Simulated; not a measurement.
PdS₂: single-point calculation

PdS₂, computed with RKS PBE0-D4/def2-TZVP.

The geometry comes from this level: PBE-D4/def2-TZVP.

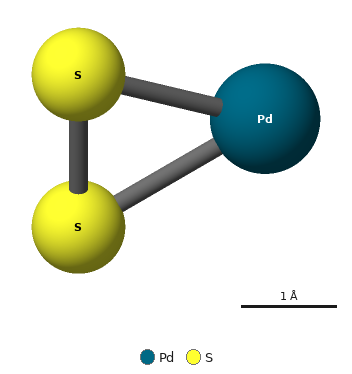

**Figure 1.** The structure (ball-and-stick view, seen at a tilt). Sticks mark near contacts.

**Input**
```yaml
crystal:
  periodic: [false, false, false]
  atoms:
    - {symbol: Pd, position_ang: [-1.356156, 0.181227, -0.060990]}
    - {symbol: S, position_ang: [0.806253, 0.869492, 0.033155]}
    - {symbol: S, position_ang: [0.549903, -1.050719, 0.027825]}
basis:
  gaussian: {orbitals: def2-TZVP}
hamiltonian: {xc: pbe0, dispersion: d4}
output: {orbitals: {seedname: orbitals}}
```

Run on 4 threads of Arm Neoverse V2, 95 GiB of memory available, shared host.

Launch command:
```bash
dft run in.yaml --threads 4 --pin off --events-out ev --progress --plain --max-ram 3916MiB
```

**Log**
```
Functional definition: PBE0
  name "PBE0"
  cite "Adamo & Barone, J. Chem. Phys. 110, 6158 (1999) doi:10.1063/1.478522"
  cite "Perdew, Burke & Ernzerhof, Phys. Rev. Lett. 77, 3865 (1996) doi:10.1103/PhysRevLett.77.3865"
  parent pbe
  parameter a = 0.25
  parameter kappa = 0.804
  parameter beta = 0.06672455060314922
  exchange = (1 - a)*pbe_x(kappa = kappa, mu = beta*pi^2/3) + a*exact_x
  correlation = pbe_c(beta = beta)
947 factors; their error is unknown
mean field evaluation 1: about -25140.0106 eV, gradient 5.1e1 eV
mean field evaluation 2: about -25095.3709 eV, gradient 1.7e2 eV
mean field evaluation 4: about -25144.1056 eV, gradient 1.0e1 eV
mean field evaluation 8: about -25144.4113 eV, gradient 2.0e-1 eV
mean field evaluation 16: about -25144.4113 eV, gradient 4.7e-5 eV
mean field -25144.41133943 eV, -924.0400732299 hartree, gradient 4.7e-5 eV, S^2 0.000000; 1 other end points of the search recorded, 0 dependent functions left out
reference -25144.41137141 eV, -924.0400744050 hartree; 25, 25 occupied and 89, 89 virtual orbitals, 947 factors
Total energy: -25144.51051259 eV, -924.0437177765 hartree
```

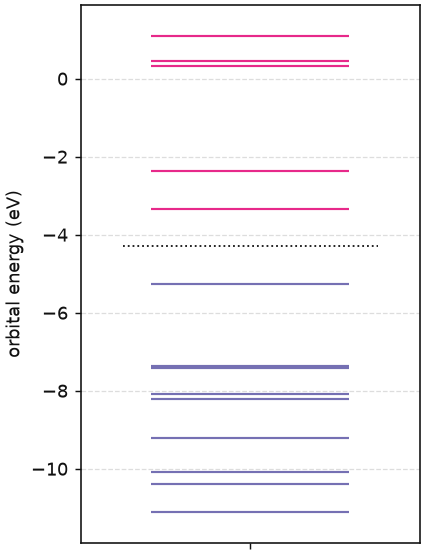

**Figure 2.** Orbital energies near the frontier; the dotted line parts filled from empty levels, and levels within 0.02 eV of each other stand side by side. Highest filled −5.25 eV, lowest empty −3.35 eV, 1.90 eV apart.

**Summary**

| quantity | value |
| --- | --- |
| outcome | converged |
| total energy | −25144.5105 eV |
| mean-field energy | −25144.4114 eV |
| dispersion energy | −0.0991 eV |
| SCF solution under orbital rotations | stable |
| HOMO | −5.25 eV |
| LUMO | −3.35 eV |
| wall time | 1.1 s (CPU time 4 s) |
| peak memory | 0.22 GiB |
